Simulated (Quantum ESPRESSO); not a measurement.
**LiCu$_{2}$P$_{2}$: single-point calculation**

System: LiCu$_{2}$P$_{2}$ (I4/mmm, 5 atoms in the cell).
Method: Kohn-Sham DFT of a periodic cell, PBE, SSSP 1.3 efficiency PBE, no spin polarisation (Quantum ESPRESSO 7.5).

The structure derives from an entry of the Crystallography Open Database.

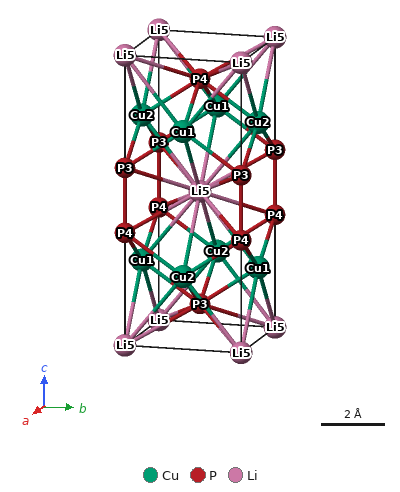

Fig. 1: The input geometry (ball-and-stick view of the cell 2 times as large as that of the calculation, set on its symmetry axes, seen slightly off an axis; atoms are numbered from 1 in the order of the input).

Input file:
```
&CONTROL
  calculation = 'scf'
  prefix = 'pwscf'
  outdir = './tmp'
  pseudo_dir = './pseudo'
  tprnfor = .true.
  tstress = .true.
  disk_io = 'nowf'
/
&SYSTEM
  ibrav = 0
  nat = 5
  ntyp = 3
  ecutwfc = 55
  ecutrho = 440
  nbnd = 25
  occupations = 'smearing'
  smearing = 'fd'
  degauss = 0.00367493
/
&ELECTRONS
  conv_thr = 1d-09
  electron_maxstep = 120
  mixing_beta = 0.5
/
ATOMIC_SPECIES
Cu    63.5460 Cu.paw.z_11.ld1.psl.v1.0.0-low.upf
P     30.9738 P.pbe-n-rrkjus_psl.1.0.0.UPF
Li     6.9400 li_pbe_v1.4.uspp.F.UPF
CELL_PARAMETERS angstrom
  -1.9435000000    1.9435000000    4.7750000000
   1.9435000000   -1.9435000000    4.7750000000
   1.9435000000    1.9435000000   -4.7750000000
ATOMIC_POSITIONS crystal
Cu     0.2500000000    0.7500000000    0.5000000000
Cu     0.7500000000    0.2500000000    0.5000000000
P      0.6120000000    0.6120000000    0.0000000000
P      0.3880000000    0.3880000000    0.0000000000
Li     0.0000000000    0.0000000000    0.0000000000
K_POINTS automatic
10 10 10 0 0 0
```

Run on 1 thread of Arm Neoverse V2, 24 GiB of memory available, shared host.

Run as:
```bash
OMP_NUM_THREADS=1 pw.x -in pw.in > pw.out
```

What the program printed:
```
This program is part of the open-source Quantum ESPRESSO suite
     for quantum simulation of materials; please cite
         "P. Giannozzi et al., J. Phys.:Condens. Matter 21 395502 (2009);
         "P. Giannozzi et al., J. Phys.:Condens. Matter 29 465901 (2017);
         "P. Giannozzi et al., J. Chem. Phys. 152 154105 (2020);
          URL
     in publications or presentations arising from this work. More details at

     file Cu.paw.z_11.ld1.psl.v1.0.0-low.upf: wavefunction(s)  4S 3D renormalized
     Message from routine setup:
     using ibrav=0 with symmetry is DISCOURAGED, use correct ibrav instead

     G-vector sticks info
     --------------------
     sticks:   dense  smooth     PW     G-vecs:    dense   smooth      PW
     Sum        3271    1643    559                75849    26899    5401

     Using Slab Decomposition

     bravais-lattice index     =            0
     lattice parameter (alat)  =      10.4115  a.u.
     unit-cell volume          =     486.8544 (a.u.)^3
     number of atoms/cell      =            5
     number of atomic types    =            3
     number of electrons       =        35.00
     number of Kohn-Sham states=           25
     kinetic-energy cutoff     =      55.0000  Ry
     charge density cutoff     =     440.0000  Ry
     scf convergence threshold =      1.0E-09
     mixing beta               =       0.5000
     number of iterations used =            8  plain     mixing
     Exchange-correlation=  SLA  PW   PBX  PBC
                           (   1   4   3   4   0   0   0)

     celldm(1)=  10.411518  celldm(2)=   0.000000  celldm(3)=   0.000000
     celldm(4)=   0.000000  celldm(5)=   0.000000  celldm(6)=   0.000000

     crystal axes: (cart. coord. in units of alat)
               a(1) = (  -0.352752   0.352752   0.866679 )
               a(2) = (   0.352752  -0.352752   0.866679 )
               a(3) = (   0.352752   0.352752  -0.866679 )

     reciprocal axes: (cart. coord. in units 2 pi/alat)
               b(1) = ( -0.000000  1.417427  0.576915 )
               b(2) = (  1.417427 -0.000000  0.576915 )
               b(3) = (  1.417427  1.417427  0.000000 )

     PseudoPot. # 1 for Cu read from file:
     Cu.paw.z_11.ld1.psl.v1.0.0-low.upf
     Pseudo is Projector augmented-wave + core cor, Zval = 11.0
     Generated using &quot;atomic&quot; code by A. Dal Corso  v.6.3MaX
     Shape of augmentation charge: PSQ
     Using radial grid of 1199 points,  6 beta functions with:
                l(1) =   0
                l(2) =   0
                l(3) =   1
                l(4) =   1
                l(5) =   2
                l(6) =   2
     Q(r) pseudized with 0 coefficients

     PseudoPot. # 2 for P  read from file:
     P.pbe-n-rrkjus_psl.1.0.0.UPF
     Pseudo is Ultrasoft + core correction, Zval =  5.0
     Generated using "atomic" code by A. Dal Corso  v.5.1
     Using radial grid of 1147 points,  6 beta functions with:
                l(1) =   0
                l(2) =   0
                l(3) =   1
                l(4) =   1
                l(5) =   2
                l(6) =   2
     Q(r) pseudized with 0 coefficients

     PseudoPot. # 3 for Li read from file:
     li_pbe_v1.4.uspp.F.UPF
     Pseudo is Ultrasoft, Zval =  3.0
     Generated by new atomic code, or converted to UPF format
     Using radial grid of  751 points,  5 beta functions with:
                l(1) =   0
                l(2) =   0
                l(3) =   0
                l(4) =   1
                l(5) =   1
     Q(r) pseudized with 10 coefficients,  rinner =    1.150   1.150   1.150

     atomic species   valence    mass     pseudopotential
     Cu               11.00    63.54600     Cu( 1.00)
     P                 5.00    30.97380     P ( 1.00)
     Li                3.00     6.94000     Li( 1.00)

     16 Sym. Ops., with inversion, found

   Cartesian axes

     site n.     atom                  positions (alat units)
         1        Cu     tau(   1) = (   0.3527519   0.0000000   0.4333394  )
         2        Cu     tau(   2) = (   0.0000000   0.3527519   0.4333394  )
         3        P      tau(   3) = (   0.0000000   0.0000000   1.0608149  )
         4        P      tau(   4) = (  -0.0000000  -0.0000000   0.6725428  )
         5        Li     tau(   5) = (   0.0000000   0.0000000   0.0000000  )

     number of k points=   102  Fermi-Dirac smearing, width (Ry)=  0.0037

     Number of k-points >= 100: set verbosity='high' to print them.

     Dense  grid:    75849 G-vectors     FFT dimensions: (  72,  72,  72)

     Smooth grid:    26899 G-vectors     FFT dimensions: (  50,  50,  50)

     Initial potential from superposition of free atoms

     starting charge      34.5485, renormalised to      35.0000
     Starting wfcs are   31 randomized atomic wfcs

     Self-consistent Calculation

     iteration #  1     ecut=    55.00 Ry     beta= 0.50
     Davidson diagonalization with overlap
     ethr =  1.00E-02,  avg # of iterations =  4.5

     total energy              =    -467.48128359 Ry
     estimated scf accuracy    <       2.35672020 Ry

     iteration #  2     ecut=    55.00 Ry     beta= 0.50
     Davidson diagonalization with overlap
     ethr =  6.73E-03,  avg # of iterations =  2.1

     total energy              =    -468.51190608 Ry
     estimated scf accuracy    <       4.69792992 Ry

     iteration #  3     ecut=    55.00 Ry     beta= 0.50
     Davidson diagonalization with overlap
     ethr =  6.73E-03,  avg # of iterations =  2.0

     total energy              =    -468.82372822 Ry
     estimated scf accuracy    <       0.36007488 Ry

     iteration #  4     ecut=    55.00 Ry     beta= 0.50
     Davidson diagonalization with overlap
     ethr =  1.03E-03,  avg # of iterations =  2.1

     total energy              =    -468.87466070 Ry
     estimated scf accuracy    <       0.00276388 Ry

     iteration #  5     ecut=    55.00 Ry     beta= 0.50
     Davidson diagonalization with overlap
     c_bands:  1 eigenvalues not converged
     c_bands:  1 eigenvalues not converged
     c_bands:  1 eigenvalues not converged
     c_bands:  1 eigenvalues not converged
     c_bands:  1 eigenvalues not converged
     c_bands:  1 eigenvalues not converged
     c_bands:  1 eigenvalues not converged
     ethr =  7.90E-06,  avg # of iterations = 11.2

     total energy              =    -468.87846046 Ry
     estimated scf accuracy    <       0.00347012 Ry

     iteration #  6     ecut=    55.00 Ry     beta= 0.50
     Davidson diagonalization with overlap
     ethr =  7.90E-06,  avg # of iterations =  1.4

     total energy              =    -468.87867761 Ry
     estimated scf accuracy    <       0.00033063 Ry

     iteration #  7     ecut=    55.00 Ry     beta= 0.50
     Davidson diagonalization with overlap
     ethr =  9.45E-07,  avg # of iterations =  3.4

     total energy              =    -468.87860876 Ry
     estimated scf accuracy    <       0.00032296 Ry

     iteration #  8     ecut=    55.00 Ry     beta= 0.50
     Davidson diagonalization with overlap
     ethr =  9.23E-07,  avg # of iterations =  1.9

     total energy              =    -468.87866425 Ry
     estimated scf accuracy    <       0.00000341 Ry

     iteration #  9     ecut=    55.00 Ry     beta= 0.50
     Davidson diagonalization with overlap
     ethr =  9.73E-09,  avg # of iterations =  5.2

     total energy              =    -468.87866773 Ry
     estimated scf accuracy    <       0.00000353 Ry

     iteration # 10     ecut=    55.00 Ry     beta= 0.50
     Davidson diagonalization with overlap
     ethr =  9.73E-09,  avg # of iterations =  1.0

     total energy              =    -468.87866716 Ry
     estimated scf accuracy    <       0.00000176 Ry

     iteration # 11     ecut=    55.00 Ry     beta= 0.50
     Davidson diagonalization with overlap
     ethr =  5.04E-09,  avg # of iterations =  2.0

     total energy              =    -468.87866748 Ry
     estimated scf accuracy    <       0.00000004 Ry

     iteration # 12     ecut=    55.00 Ry     beta= 0.50
     Davidson diagonalization with overlap
     ethr =  1.04E-10,  avg # of iterations =  4.1

     total energy              =    -468.87866749 Ry
     estimated scf accuracy    <          5.3E-09 Ry

     iteration # 13     ecut=    55.00 Ry     beta= 0.50
     Davidson diagonalization with overlap
     ethr =  1.51E-11,  avg # of iterations =  2.7

     total energy              =    -468.87866749 Ry
     estimated scf accuracy    <          1.1E-09 Ry

     iteration # 14     ecut=    55.00 Ry     beta= 0.50
     Davidson diagonalization with overlap
     ethr =  3.20E-12,  avg # of iterations =  2.0

     End of self-consistent calculation

     Number of k-points >= 100: set verbosity='high' to print the bands.

     the Fermi energy is     9.0194 ev

!    total energy              =    -468.87866749 Ry
     estimated scf accuracy    <          3.6E-10 Ry
     smearing contrib. (-TS)   =      -0.00055374 Ry
     internal energy E=F+TS    =    -468.87811376 Ry

     The total energy is F=E-TS. E is the sum of the following terms:
     one-electron contribution =    -125.56602049 Ry
     hartree contribution      =      97.56724901 Ry
     xc contribution           =    -101.53725648 Ry
     ewald contribution        =    -159.64419662 Ry
     one-center paw contrib.   =    -179.69788918 Ry

     convergence has been achieved in  14 iterations

     Forces acting on atoms (cartesian axes, Ry/au):

     atom    1 type  1   force =     0.00000000    0.00000000   -0.00000000
     atom    2 type  1   force =    -0.00000000   -0.00000000    0.00000000
     atom    3 type  2   force =     0.00000000   -0.00000000    0.01054527
     atom    4 type  2   force =     0.00000000    0.00000000   -0.01054527
     atom    5 type  3   force =     0.00000000    0.00000000    0.00000000

     Total force =     0.014913     Total SCF correction =     0.000031

     Computing stress (Cartesian axis) and pressure

          total   stress  (Ry/bohr**3)                   (kbar)     P=        1.46
   0.00000005  -0.00000000  -0.00000000            0.01       -0.00       -0.00
  -0.00000000   0.00000005  -0.00000000           -0.00        0.01       -0.00
  -0.00000000   0.00000000   0.00002965           -0.00        0.00        4.36

=------------------------------------------------------------------------------=
   JOB DONE.
=------------------------------------------------------------------------------=
```

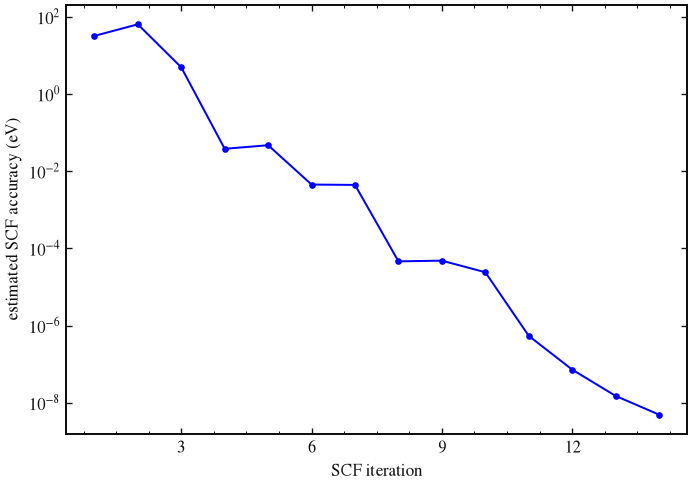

Fig. 2: Convergence of the self-consistent field: estimated SCF accuracy against the iteration. The field takes 14 iterations in all.

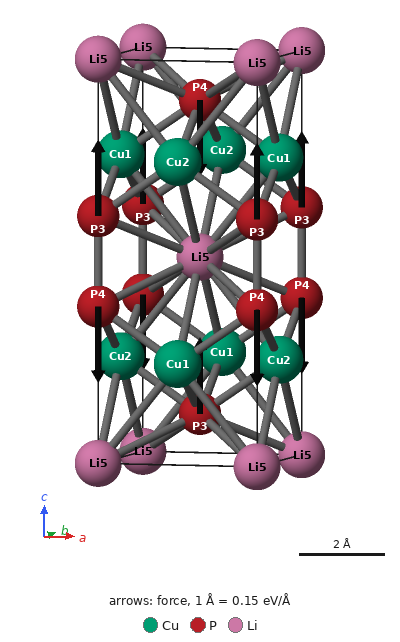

Fig. 3: Forces on the atoms as black arrows (ball-and-stick view of the cell 2 times as large as that of the calculation, set on its symmetry axes, seen at an oblique angle; atoms are numbered from 1 in the order of the input). The largest act on P3, P4 (0.27 eV/Å). The geometry is not a stationary point of this energy.

Results in brief:

```tsv
quantity	value
outcome	converged
space group (tolerance 0.01 Å)	I4/mmm (139)
electrons treated	35
free energy	−6379.4193 eV
Fermi energy	9.019 eV
gap on the k-point mesh	none (metallic)
pressure	0.15 GPa
largest force (length of the vector)	0.271 eV/Å
wall time	5.6 min
peak memory	0.44 GiB
```
